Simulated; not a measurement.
# Vibrational modes of SnO

SnO (space group Pmn2₁, No. 31). Drawn is one of the zone-centre modes. The arrows give direction and relative size of each atom's displacement. Modes computed with PBEsol by linear response, at the computed lattice constants.

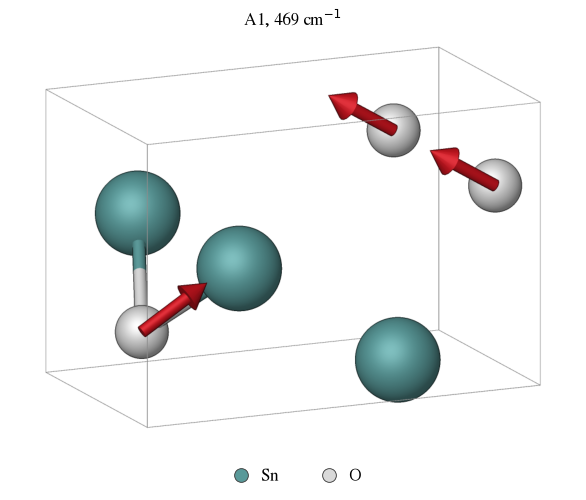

The A1 mode at 469 cm⁻¹: O has 96 % of the kinetic energy. The electric field that a polar vibration sets up near the zone centre splits off a longitudinal mode at a higher frequency, which isn't drawn here.

The structure is taken as given: this run doesn't tell whether it is the form that the compound takes at room conditions.

Run time: 2.8 min on 2 threads of Intel Xeon Platinum 8488C (Sapphire Rapids), shared host (DFPT phonons, PBEsol, SnO, 4 atoms, k-mesh 8×6×8, cutoff 420 eV).
